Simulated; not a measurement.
# Al2Cu: a test of stability by relaxation, part 2 of 3

Aim: for Al2Cu, disturb the structure and relax it again.

DFT PBEsol, scalar-relativistic, plane waves, PAW. The steps go on from the part before.

**5. Relaxing from there**

The input, input.yaml:

```yaml
crystal:
  lattice:
    - [-3.0311926562, 3.0479848259, 2.4073391368]
    - [3.0506176868, -3.0268669063, 2.4052376509]
    - [2.9554419266, 2.9511161767, -2.3811241819]
  atoms:
    - { symbol: Al, position: [0.1598677999, 0.6586805409, 0.8220991951] }
    - { symbol: Al, position: [0.652657357, 0.8348687031, 0.4951673702] }
    - { symbol: Al, position: [0.8486065904, 0.3448976964, 0.1830932788] }
    - { symbol: Al, position: [0.3421436553, 0.1604221323, 0.5006417777] }
    - { symbol: Cu, position: [0.750532486, 0.7496112814, 0.000874788] }
    - { symbol: Cu, position: [0.2461921113, 0.2515196459, -0.0018764099] }
basis:
  ecutwfc: 420
kpoints:
  mp_grid: { grid: [10, 10, 10] }
hamiltonian:
  xc: pbesol
scf:
  occupations: { method: gaussian, width: 0.15 }
output:
  forces: true
  stress: true
  eigenvalues: true
relax:
  adjacent_minimum: "off"
  f_tol: 0.01
  max_steps: 80
  cell: { stress_tol: 0.1 }
```

On the command line:

```
dft run input.yaml --threads 2 --pin off --max-ram 5120MiB --backend cpu --events-out ev --progress --plain --runs-dir out
```

Standard output:

```text
Warning: RAYON_NUM_THREADS=2 ignored (pool sized by the plan → 2); use --threads N
Engine: dft, x86_64-unknown-linux-gnu
Pseudopotentials: kind: paw
Pseudopotential: Al, paw, valence charge 3, recommended cutoff 420 eV (normal), Al.paw
Pseudopotential: Cu, paw, valence charge 19, recommended cutoff 420 eV (normal), Cu.paw
Functional definition: PBEsol
  exchange = pbesol_x
  correlation = pbesol_c
Crystal: 6 atoms, lattice volume = 86.684 Å³
Basis set: ecut = 420 eV, 1667 PW (Γ), exchange–correlation on 72×72×72 points (8 copies of the dense FFT grid, shifted against one another)
Bands: 31, of which v1, the nominal top of the filled ones, is band 25 counted from 1 (24 counted from 0)
Symmetry: 1 space group operations
Space group: P1 (ITA 1), of the structure as read, at distance tolerance 4.4e-5 Å
k-points: 504 of 1000 (time reversal used)
Non-local potential: Al, projectors of the file, l = 0: 2, l = 1: 2, l = 2: 1
Non-local potential: Cu, projectors of the file, l = 0: 3, l = 1: 2, l = 2: 3, l = 3: 1
PAW form: soft (Blöchl's): semilocal exchange-correlation on the pseudo side does not see the compensation charge
PAW frozen core: Al, regenerated for the run's functional, and the local potential with it (the file was generated under x = pbe(κ = 0.804, μ = 0.2195149727645171), c = pbe(β = 0.06672455060314922))
PAW frozen core: Cu, regenerated for the run's functional, and the local potential with it (the file was generated under x = pbe(κ = 0.804, μ = 0.2195149727645171), c = pbe(β = 0.06672455060314922))
PAW one-centre angular grid: Al, 110 points (default); XC on 64 Gauss nodes
PAW one-centre angular grid: Cu, 590 points (default); XC on 64 Gauss nodes
Initial density: superposition of atomic densities (neutral atoms: chi_scale 0, normalization atom), corrected by the library's trained network
Initial wavefunctions: pseudopotential atomic-orbital guess
Functional: x = pbesol(κ = 0.804, μ = 0.12345679012345678), c = pbesol(β = 0.046)
SCF iter   1: F=—  HF=-15276.783160 eV  |F-HF|=—  |Δ(HF+E_count)|=         —  Δρ=5.15e-3  dr2=1.27e-2  ethr=1.77e-3  ⟨swp⟩=7.7  Hψ=77261  notcnv=0
preconditioner: auto → Kerker (q_TF=auto, 2.489 Å⁻¹)  [metal: Δε(μ)=0.008 eV  Ē_g=7.287 eV  σ=0.150 eV  W_gap=0.03  n_scr=16 (ndim 8)  ℏωp=23.3 eV  f_vac=0.000  D(μ)=1.89/eV (n_scr^D=12)]
SCF iter   2: F=—  HF=-15276.778921 eV  |F-HF|=—  |Δ(HF+E_count)|=   4.24e-3  Δρ=1.45e-3  dr2=4.84e-3  ethr=2.53e-5  ⟨swp⟩=2.4  Hψ=31453  notcnv=0
SCF iter   3: F=—  HF=-15276.778236 eV  |F-HF|=—  |Δ(HF+E_count)|=   6.85e-4  Δρ=9.73e-4  dr2=1.82e-3  ethr=9.69e-6  ⟨swp⟩=1.0  Hψ=15087  notcnv=0
SCF iter   4: F=—  HF=-15276.777819 eV  |F-HF|=—  |Δ(HF+E_count)|=   4.17e-4  Δρ=3.99e-4  dr2=3.70e-4  ethr=3.64e-6  ⟨swp⟩=1.8  Hψ=18255  notcnv=0
SCF iter   5: F=—  HF=-15276.777729 eV  |F-HF|=—  |Δ(HF+E_count)|=   8.93e-5  Δρ=9.39e-5  dr2=2.04e-5  ethr=7.39e-7  ⟨swp⟩=2.0  Hψ=21734  notcnv=0
SCF iter   6: F=—  HF=-15276.777731 eV  |F-HF|=—  |Δ(HF+E_count)|=   1.53e-6  Δρ=2.80e-5  dr2=6.28e-7  ethr=4.09e-8  ⟨swp⟩=2.1  Hψ=22868  notcnv=0
SCF iter   7: F=-15276.777731 eV  HF=-15276.777731 eV  |F-HF|=4.14e-8  |Δ(HF+E_count)|=   1.26e-7  Δρ=1.06e-5  dr2=5.47e-8  ethr=2.00e-10  ⟨swp⟩=7.7  Hψ=73580  notcnv=0
SCF 1 converged in 7 iterations: F = -15276.777731 eV  dr2 = 5.47e-8
relax step   1: F+E_penalty+E_count = -15276.77773069 eV  Δ(F+E_penalty+E_count) = +0.000e0 eV  max|allowed force component| = 2.141e-1 eV/Å  Δτ_max = 0.0000 Å  P = +0.154 GPa  Ω = 86.684 Å³  (7 SCF iters, dr2 threshold 1.00e-7 eV, accepted)
Crystal: 6 atoms, lattice volume = 86.587 Å³
Basis set: ecut = 420 eV, 1673 PW (Γ), exchange–correlation on 72×72×72 points (8 copies of the dense FFT grid, shifted against one another)
Initial density: handed on by an earlier stage of this run
Initial wavefunctions: those handed on with the density
iter 1 solved again at ethr=7.47e-6 eV; its pass at ethr=3.10e-3 eV (dr2=3.73e-3 eV) is discarded
SCF iter   1: F=—  HF=-15276.800288 eV  |F-HF|=—  |Δ(HF+E_count)|=         —  Δρ=1.75e-3  dr2=3.78e-3  ethr=7.47e-6  ⟨swp⟩=1.0  Hψ=80150  notcnv=0
preconditioner: auto → Kerker (q_TF=auto, 2.490 Å⁻¹)  [metal: Δε(μ)=0.005 eV  Ē_g=7.289 eV  σ=0.150 eV  W_gap=0.02  n_scr=16 (ndim 8)  ℏωp=23.3 eV  f_vac=0.000  D(μ)=1.83/eV (n_scr^D=12)]
SCF iter   2: F=—  HF=-15276.799533 eV  |F-HF|=—  |Δ(HF+E_count)|=   7.55e-4  Δρ=1.02e-3  dr2=1.50e-3  ethr=7.47e-6  ⟨swp⟩=1.0  Hψ=15624  notcnv=0
SCF iter   3: F=—  HF=-15276.799082 eV  |F-HF|=—  |Δ(HF+E_count)|=   4.51e-4  Δρ=5.89e-4  dr2=2.07e-4  ethr=3.00e-6  ⟨swp⟩=2.0  Hψ=23727  notcnv=0
SCF iter   4: F=—  HF=-15276.799027 eV  |F-HF|=—  |Δ(HF+E_count)|=   5.53e-5  Δρ=1.16e-4  dr2=9.26e-6  ethr=4.14e-7  ⟨swp⟩=2.0  Hψ=22658  notcnv=0
iter 5 did not close the SCF: its close was put off for the readings that it lacked (scf_convergence_deferred on its scf_iter line)
SCF iter   5: F=-15276.799024 eV  HF=-15276.799025 eV  |F-HF|=2.36e-7  |Δ(HF+E_count)|=   2.13e-6  Δρ=1.52e-5  dr2=3.44e-7  ethr=1.85e-8  ⟨swp⟩=2.3  Hψ=23781  notcnv=0
SCF iter   6: F=-15276.799025 eV  HF=-15276.799025 eV  |F-HF|=1.45e-8  |Δ(HF+E_count)|=   6.83e-8  Δρ=4.86e-6  dr2=2.70e-8  ethr=6.88e-10  ⟨swp⟩=2.9  Hψ=56454  notcnv=0
SCF 2 converged in 6 iterations: F = -15276.799025 eV  dr2 = 2.70e-8
relax step   2: F+E_penalty+E_count = -15276.79902456 eV  Δ(F+E_penalty+E_count) = -2.129e-2 eV  max|allowed force component| = 9.515e-2 eV/Å  Δτ_max = 0.0249 Å  P = +0.163 GPa  Ω = 86.587 Å³  energy of the carried Pulay correction = +3.742e-5 eV  (6 SCF iters, dr2 threshold 6.00e-7 eV, accepted)
Crystal: 6 atoms, lattice volume = 86.674 Å³
Basis set: ecut = 420 eV, 1681 PW (Γ), exchange–correlation on 72×72×72 points (8 copies of the dense FFT grid, shifted against one another)
iter 1 solved again at ethr=4.95e-6 eV; its pass at ethr=3.10e-3 eV (dr2=2.48e-3 eV) is discarded
SCF iter   1: F=—  HF=-15276.804247 eV  |F-HF|=—  |Δ(HF+E_count)|=         —  Δρ=2.19e-3  dr2=2.47e-3  ethr=4.95e-6  ⟨swp⟩=1.4  Hψ=79634  notcnv=0
preconditioner: auto → Kerker (q_TF=auto, 2.489 Å⁻¹)  [metal: Δε(μ)=0.000 eV  Ē_g=7.293 eV  σ=0.150 eV  W_gap=0.00  n_scr=16 (ndim 8)  ℏωp=23.3 eV  f_vac=0.000  D(μ)=1.82/eV (n_scr^D=12)]
SCF iter   2: F=—  HF=-15276.803437 eV  |F-HF|=—  |Δ(HF+E_count)|=   8.10e-4  Δρ=1.20e-3  dr2=8.40e-4  ethr=4.93e-6  ⟨swp⟩=1.0  Hψ=15624  notcnv=0
SCF iter   3: F=—  HF=-15276.803095 eV  |F-HF|=—  |Δ(HF+E_count)|=   3.42e-4  Δρ=3.42e-4  dr2=7.58e-5  ethr=1.68e-6  ⟨swp⟩=2.0  Hψ=26538  notcnv=0
SCF iter   4: F=—  HF=-15276.803080 eV  |F-HF|=—  |Δ(HF+E_count)|=   1.47e-5  Δρ=1.09e-4  dr2=1.20e-5  ethr=1.52e-7  ⟨swp⟩=2.1  Hψ=23302  notcnv=0
SCF iter   5: F=—  HF=-15276.803077 eV  |F-HF|=—  |Δ(HF+E_count)|=   3.24e-6  Δρ=2.53e-5  dr2=6.22e-7  ethr=2.41e-8  ⟨swp⟩=2.2  Hψ=23294  notcnv=0
SCF iter   6: F=-15276.803077 eV  HF=-15276.803077 eV  |F-HF|=2.11e-8  |Δ(HF+E_count)|=   1.73e-7  Δρ=5.01e-6  dr2=2.15e-8  ethr=1.20e-9  ⟨swp⟩=5.2  Hψ=61072  notcnv=0
SCF 3 converged in 6 iterations: F = -15276.803077 eV  dr2 = 2.15e-8
relax step   3: F+E_penalty+E_count = -15276.80307704 eV  Δ(F+E_penalty+E_count) = -4.052e-3 eV  max|allowed force component| = 1.704e-3 eV/Å  Δτ_max = 0.0179 Å  P = +0.033 GPa  Ω = 86.674 Å³  energy of the carried Pulay correction = +3.788e-6 eV  (6 SCF iters, dr2 threshold 6.00e-7 eV, accepted)
Initial wavefunctions: pseudopotential atomic-orbital guess (no wavefunctions were taken with the density)
iter 1 solved again at ethr=6.19e-7 eV; its pass at ethr=3.10e-3 eV (dr2=3.10e-4 eV) is discarded
SCF iter   1: F=—  HF=-15276.803184 eV  |F-HF|=—  |Δ(HF+E_count)|=         —  Δρ=2.54e-4  dr2=1.19e-6  ethr=6.19e-7  ⟨swp⟩=2.6  Hψ=105137  notcnv=0
preconditioner: auto → Kerker (q_TF=auto, 2.489 Å⁻¹)  [metal: Δε(μ)=0.001 eV  Ē_g=7.291 eV  σ=0.150 eV  W_gap=0.00  n_scr=16 (ndim 8)  ℏωp=23.3 eV  f_vac=0.000  D(μ)=1.82/eV (n_scr^D=12)]
SCF iter   2: F=—  HF=-15276.803160 eV  |F-HF|=—  |Δ(HF+E_count)|=   2.39e-5  Δρ=1.29e-4  dr2=3.11e-7  ethr=2.39e-9  ⟨swp⟩=2.1  Hψ=22629  notcnv=0
SCF iter   3: F=—  HF=-15276.803152 eV  |F-HF|=—  |Δ(HF+E_count)|=   7.92e-6  Δρ=6.76e-6  dr2=2.18e-8  ethr=6.22e-10  ⟨swp⟩=1.0  Hψ=15624  notcnv=0
SCF iter   4: F=—  HF=-15276.803152 eV  |F-HF|=—  |Δ(HF+E_count)|=   7.02e-9  Δρ=6.11e-7  dr2=4.21e-10  ethr=4.35e-11  ⟨swp⟩=2.0  Hψ=22138  notcnv=0
iter 5 did not close the SCF: its close was put off for the readings that it lacked (scf_convergence_deferred on its scf_iter line)
SCF iter   5: F=-15276.803152 eV  HF=-15276.803152 eV  |F-HF|=5.46e-11  |Δ(HF+E_count)|=  1.09e-10  Δρ=2.21e-7  dr2=6.86e-11  ethr=1.00e-12  ⟨swp⟩=1.9  Hψ=18857  notcnv=0
SCF iter   6: F=-15276.803152 eV  HF=-15276.803152 eV  |F-HF|=5.46e-12  |Δ(HF+E_count)|=  2.55e-11  Δρ=8.89e-8  dr2=4.26e-12  ethr=1.00e-12  ⟨swp⟩=2.8  Hψ=49366  notcnv=0
SCF 4 converged in 6 iterations: F = -15276.803152 eV  dr2 = 4.26e-12
relax step   4: F+E_penalty+E_count = -15276.80315184 eV  Δ(F+E_penalty+E_count) = -7.480e-5 eV  max|allowed force component| = 1.690e-3 eV/Å  Δτ_max = 0.0000 Å  P = +0.034 GPa  Ω = 86.674 Å³  stress off target by 1.06e-1 GPa  SCF on the basis re-selected at this cell (its energy is not comparable with the rows above)  (6 SCF iters)
basis re-selected at this cell: Δ(F+E_penalty+E_count) = -7.480e-5 eV, ΔP = +0.001 GPa vs the last step (what re-selecting the basis moved, of the pressure what is left beyond the Pulay correction that the steps carried, after the strain that the cell walked since its last selection, with what the two solves' SCF thresholds leave and, on support functions, any second-order correction that the steps lacked; it is no measure of the basis error at this ecutwfc). This SCF's stress stands 1.06e-1 GPa from its target on what of the cell is left free (relax.cell.stress_tol is 1.00e-1 GPa) and its largest allowed force component is 1.69e-3 eV/Å (relax.f_tol is 1.00e-2 eV/Å): not within both, so this SCF does not close the relaxation
Crystal: 6 atoms, lattice volume = 86.704 Å³
iter 1 solved again at ethr=4.48e-8 eV; its pass at ethr=3.10e-3 eV (dr2=2.24e-5 eV) is discarded
SCF iter   1: F=—  HF=-15276.803174 eV  |F-HF|=—  |Δ(HF+E_count)|=         —  Δρ=1.84e-4  dr2=2.15e-5  ethr=4.48e-8  ⟨swp⟩=2.2  Hψ=76448  notcnv=0
preconditioner: auto → Kerker (q_TF=auto, 2.489 Å⁻¹)  [metal: Δε(μ)=0.006 eV  Ē_g=7.289 eV  σ=0.150 eV  W_gap=0.02  n_scr=16 (ndim 8)  ℏωp=23.3 eV  f_vac=0.000  D(μ)=1.82/eV (n_scr^D=12)]
SCF iter   2: F=—  HF=-15276.803169 eV  |F-HF|=—  |Δ(HF+E_count)|=   5.19e-6  Δρ=7.66e-5  dr2=3.90e-6  ethr=4.31e-8  ⟨swp⟩=2.5  Hψ=21546  notcnv=0
SCF iter   3: F=—  HF=-15276.803168 eV  |F-HF|=—  |Δ(HF+E_count)|=   1.37e-6  Δρ=4.73e-5  dr2=1.64e-6  ethr=7.80e-9  ⟨swp⟩=2.4  Hψ=26791  notcnv=0
SCF iter   4: F=—  HF=-15276.803167 eV  |F-HF|=—  |Δ(HF+E_count)|=   3.42e-7  Δρ=9.96e-6  dr2=5.85e-8  ethr=3.28e-9  ⟨swp⟩=2.2  Hψ=22903  notcnv=0
iter 5 did not close the SCF: its close was put off for the readings that it lacked (scf_convergence_deferred on its scf_iter line)
SCF iter   5: F=-15276.803167 eV  HF=-15276.803167 eV  |F-HF|=9.97e-10  |Δ(HF+E_count)|=   7.89e-9  Δρ=1.17e-6  dr2=1.16e-9  ethr=1.17e-10  ⟨swp⟩=1.6  Hψ=19771  notcnv=0
SCF iter   6: F=-15276.803167 eV  HF=-15276.803167 eV  |F-HF|=3.82e-11  |Δ(HF+E_count)|=  8.22e-10  Δρ=4.86e-7  dr2=1.73e-10  ethr=2.32e-12  ⟨swp⟩=1.8  Hψ=48485  notcnv=0
SCF 5 converged in 6 iterations: F = -15276.803167 eV  dr2 = 1.73e-10
relax step   5: F+E_penalty+E_count = -15276.80316739 eV  Δ(F+E_penalty+E_count) = -1.554e-5 eV  max|allowed force component| = 4.211e-4 eV/Å  Δτ_max = 0.0010 Å  P = -0.003 GPa  Ω = 86.704 Å³  energy of the carried Pulay correction = -1.187e-5 eV  (6 SCF iters, dr2 threshold 2.83e-8 eV, accepted)
iter 1 solved again at ethr=6.18e-7 eV; its pass at ethr=3.10e-3 eV (dr2=3.09e-4 eV) is discarded
SCF iter   1: F=—  HF=-15276.803179 eV  |F-HF|=—  |Δ(HF+E_count)|=         —  Δρ=1.20e-6  dr2=4.95e-10  ethr=6.18e-7  ⟨swp⟩=2.6  Hψ=105136  notcnv=0
eigensolver tolerance schedule: the retry pair's looser diagonalisation over-reported the residual by 624027.36 of it (diagonalisation noise at an unbounded share of the residual, at the tolerance the schedule requests for it); recorded, not acted on — ethr = c·dr2/N_el stays at c = 1.0e-1
preconditioner: auto → Kerker (q_TF=auto, 2.489 Å⁻¹)  [metal: Δε(μ)=0.006 eV  Ē_g=7.288 eV  σ=0.150 eV  W_gap=0.02  n_scr=16 (ndim 8)  ℏωp=23.3 eV  f_vac=0.000  D(μ)=1.82/eV (n_scr^D=12)]
SCF iter   2: F=—  HF=-15276.803179 eV  |F-HF|=—  |Δ(HF+E_count)|=   2.78e-7  Δρ=6.23e-7  dr2=1.66e-10  ethr=1.00e-12  ⟨swp⟩=3.6  Hψ=42365  notcnv=0
iter 3 did not close the SCF: its close was put off for the readings that it lacked (scf_convergence_deferred on its scf_iter line)
SCF iter   3: F=-15276.803179 eV  HF=-15276.803179 eV  |F-HF|=4.00e-11  |Δ(HF+E_count)|=  4.00e-11  Δρ=3.65e-7  dr2=8.79e-11  ethr=1.00e-12  ⟨swp⟩=1.0  Hψ=15624  notcnv=0
iter 4 did not close the SCF: its close was put off for the readings that it lacked (scf_convergence_deferred on its scf_iter line)
SCF iter   4: F=-15276.803179 eV  HF=-15276.803179 eV  |F-HF|=3.27e-11  |Δ(HF+E_count)|=  3.64e-12  Δρ=2.53e-7  dr2=2.82e-11  ethr=1.00e-12  ⟨swp⟩=1.0  Hψ=15624  notcnv=0
iter 5 did not close the SCF: its close was put off for the readings that it lacked (scf_convergence_deferred on its scf_iter line)
SCF iter   5: F=-15276.803179 eV  HF=-15276.803179 eV  |F-HF|=0.00e0  |Δ(HF+E_count)|=  5.46e-12  Δρ=3.97e-8  dr2=2.09e-12  ethr=1.00e-12  ⟨swp⟩=1.0  Hψ=15624  notcnv=0
iter 6 did not close the SCF: its close was put off for the readings that it lacked (scf_convergence_deferred on its scf_iter line)
SCF iter   6: F=-15276.803179 eV  HF=-15276.803179 eV  |F-HF|=1.82e-12  |Δ(HF+E_count)|=    0.00e0  Δρ=2.78e-8  dr2=4.45e-13  ethr=1.00e-12  ⟨swp⟩=1.0  Hψ=15624  notcnv=0
SCF iter   7: F=-15276.803179 eV  HF=-15276.803179 eV  |F-HF|=0.00e0  |Δ(HF+E_count)|=  1.82e-12  Δρ=7.13e-9  dr2=3.60e-14  ethr=1.00e-12  ⟨swp⟩=1.4  Hψ=34290  notcnv=0
SCF 6 converged in 7 iterations: F = -15276.803179 eV  dr2 = 3.60e-14
relax step   6: F+E_penalty+E_count = -15276.80317865 eV  Δ(F+E_penalty+E_count) = -1.127e-5 eV  max|allowed force component| = 4.219e-4 eV/Å  Δτ_max = 0.0000 Å  P = -0.003 GPa  Ω = 86.704 Å³  stress off target by 2.16e-2 GPa  SCF on the basis re-selected at this cell (its energy is not comparable with the rows above)  (7 SCF iters)
basis re-selected at this cell: Δ(F+E_penalty+E_count) = -1.127e-5 eV, ΔP = +0.000 GPa vs the last step (what re-selecting the basis moved, of the pressure what is left beyond the Pulay correction that the steps carried, after the strain that the cell walked since its last selection, with what the two solves' SCF thresholds leave and, on support functions, any second-order correction that the steps lacked; it is no measure of the basis error at this ecutwfc). This SCF's stress stands 2.16e-2 GPa from its target on what of the cell is left free (relax.cell.stress_tol is 1.00e-1 GPa) and its largest allowed force component is 4.22e-4 eV/Å (relax.f_tol is 1.00e-2 eV/Å): within both
SCF converged after 7 iterations
Free energy (F): -15276.803179 eV
Harris-Foulkes:  -15276.803179 eV  (|F-HF|=0.00e0)
Internal energy: -15276.782747 eV  (E = F + TS)
E sigma→0 (E₀):  -15276.792963 eV
Entropy (-TS):   -0.020432 eV (-3.405 meV/atom)
Fermi energy:    10.682345 eV
--- Per-component energies (eV) ---
  E_band       = -917.269547
  E_kinetic    = 694.472159
  E_local      = -12364.330415  (includes V_loc(G=0)·N_el)
  E_nonlocal   = 813.048433
  E_hartree    = 5593.764239
  E_xc         = -339.080609
  E_vxc        = -351.989373  (∫ρ·V_xc dr)
  E_paw        = -5061.966215  (= ΣΔE_a)
  E_vpaw       = -895.999349  (= ΣTr[D̂ρ^β])
  E_aug_tail   = 0.000525  (compensation charges beyond the density's cutoff)
  E_ewald      = -4613.179825
  E_core_change = 0.488960  (= ΣΔE_core)
  E_smearing   = -0.020432  (= −TS)
  E_closure    = -0.000000  (closes the sum)
  Σ components = -15276.803179   (vs F -15276.803179, Δ=0.00e0)
--- Forces (eV/Å), atoms counted from 1 ---
  atom   1  Al     0.00031976    -0.00012818    -0.00033319
  atom   2  Al    -0.00042187    -0.00006766     0.00003694
  atom   3  Al    -0.00032235     0.00014218     0.00030362
  atom   4  Al     0.00040618     0.00006411    -0.00002413
  atom   5  Cu     0.00018017    -0.00022973    -0.00003467
  atom   6  Cu    -0.00016188     0.00021929     0.00005144
  max |Σ_I F_I| component: 2.15e-9 eV/Å
--- Stress (GPa, compression-positive) ---
        0.009700      -0.000225      -0.004153
       -0.000225      -0.021137      -0.003313
       -0.004153      -0.003313       0.003462
  P = ⅓ Tr σ = -0.0027 GPa (-0.027 kbar)
--- Band table (eV; the first three rows and the last of 504) ---
  k-point 0: bands = ["-102.8068", "-102.7965", "-60.3353", "-60.3352", "-60.3253", "-60.3252", "-60.3232", "-60.2148", "-0.2990", "5.2250", "5.4224", "5.4230", "5.4331", "6.3840", "6.5217", "6.8355", "7.1479", "7.4267", "7.4268", "7.6608", "7.6624", "8.6894", "9.2119", "9.4139", "9.4170", "9.8500", "10.4621", "10.7614", "12.2225", "12.2252", "12.3355"]
  k-point 1: bands = ["-102.8067", "-102.7965", "-60.3353", "-60.3352", "-60.3253", "-60.3252", "-60.3232", "-60.2148", "-0.2155", "5.0989", "5.4031", "5.4088", "5.4494", "6.3358", "6.5363", "6.7996", "7.0216", "7.0646", "7.4260", "7.4268", "7.7795", "9.0236", "9.1097", "9.1295", "9.5209", "10.0139", "10.7147", "11.2020", "12.4658", "12.5030", "12.5203"]
  k-point 2: bands = ["-102.8068", "-102.7965", "-60.3353", "-60.3352", "-60.3253", "-60.3252", "-60.3232", "-60.2148", "0.0344", "4.5007", "5.3532", "5.4359", "5.5248", "6.2332", "6.4876", "6.5788", "6.6378", "6.9652", "7.4240", "7.4268", "8.0828", "8.6194", "8.6201", "9.3143", "9.7284", "9.9683", "11.8789", "12.0958", "13.0122", "13.0705", "13.1653"]
  k-point 503: bands = ["-102.8068", "-102.7965", "-60.3353", "-60.3352", "-60.3253", "-60.3251", "-60.3233", "-60.2148", "3.5149", "3.6160", "3.7561", "3.7591", "5.2179", "5.7419", "5.7421", "6.0242", "6.1655", "6.4669", "6.4710", "6.8152", "7.3053", "7.4192", "7.4193", "8.8769", "13.2812", "13.6138", "13.6161", "14.0621", "14.8592", "15.5135", "15.5150"]
--- Relaxed structure (4 steps of the walk, 4 accepted, 2 SCFs on fresh bases) ---
  F+E_penalty+E_count = -15276.80317865 eV   max|allowed force component| = 4.219e-4 eV/Å   (the final SCF, on the basis selected at the relaxed cell)
  cell:  # Å, volume = 86.7035 Å³
    - [-2.9967086155583784, 2.997839398646585, 2.4127457293684826]
    - [2.9970314600394796, -2.99757692906593, 2.4128309787732083]
    - [2.9967208400623884, 2.997567793941228, -2.412446173199346]
  atoms:
    - { symbol: Al, position: [0.15932687444919189, 0.6592772817455174, 0.8185193866757812] }
    - { symbol: Al, position: [0.6592779228886271, 0.8407619287759925, 0.5000499777972544] }
    - { symbol: Al, position: [0.8406743521516176, 0.3407238762722312, 0.18147990951938772] }
    - { symbol: Al, position: [0.3407209934002751, 0.15923775234509588, 0.49995055568999297] }
    - { symbol: Cu, position: [0.750017198683723, 0.7499867847563685, 3.6880813315431536e-6] }
    - { symbol: Cu, position: [0.24998265832656527, 0.2500123761047936, -3.517863748173409e-6] }
```

Wall time 5.2 min (2 threads of AMD EPYC 7R43 (Zen 3), shared host); peak memory 1.3 GiB.

The steps of the relaxation:

| step | energy from step 1 (eV/cell) | largest force component (eV/Å) | pressure (GPa) | volume (Å³) |
| --- | --- | --- | --- | --- |
| 1 | 0.0000 | 0.2141 | 0.15 | 86.68 |
| 2 | -0.0213 | 0.0951 | 0.16 | 86.59 |
| 3 | -0.0253 | 0.0017 | 0.03 | 86.67 |
| 4 | -0.0254 | 0.0017 | 0.03 | 86.67 |
| 5 | -0.0254 | 0.0004 | 0.00 | 86.70 |
| 6 | -0.0254 | 0.0004 | 0.00 | 86.70 |

Step 1 is the start. Steps 4, 6 each repeat the geometry before them on a plane-wave basis chosen anew, so the energy can jump there without any move.

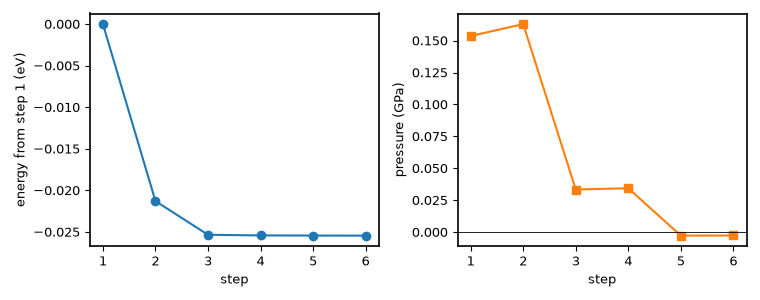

Energy and pressure along the relaxation.

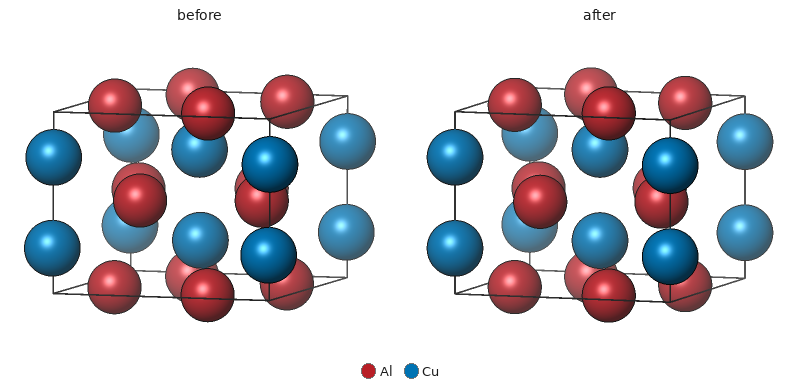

The structure before (left) and after (right) the relaxation, drawn at the same scale. The change is too small to see at this scale.

|  | before | after | change |
| --- | --- | --- | --- |
| a (Å) | 4.927 | 4.877 | -1.0 % |
| b (Å) | 4.925 | 4.877 | -1.0 % |
| c (Å) | 4.808 | 4.877 | +1.4 % |
| α (°) | 103.79 | 104.17 | +0.4 % |
| β (°) | 103.91 | 104.15 | +0.2 % |
| γ (°) | 121.51 | 120.70 | -0.7 % |
| volume (Å³/atom) | 14.45 | 14.45 | 0.0 % |
| shortest distance (Å) | 2.406 | 2.413 | +0.3 % |
| space group (0.01 Å) | P1 | I4/mcm | changed |

[end of part 2 of 3]
